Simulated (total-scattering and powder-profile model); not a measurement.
# In₂CdO₄ on a powder diffractometer, simulated

In₂CdO₄ (space group Fd3̄m, No. 227), a = 9.166 Å. The scan is simulated, not measured: kinematic lines for Mo Kα₁ and Kα₂ radiation, an instrument's peak width, a background and counting noise; each point is the mean of three steps.

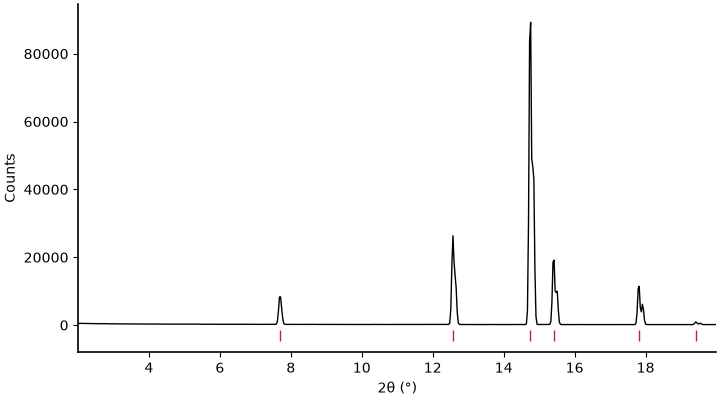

The ticks mark the lines that reach 0.4 % of the strongest; all five that reach 3 % of the strongest form maxima of their own. The highest peak, at 14.75°, is (311) with d = 2.764 Å. Kα₂ sets a second peak of half the height beside each line, 0.11° higher for (400) at 17.8°, where the two part.
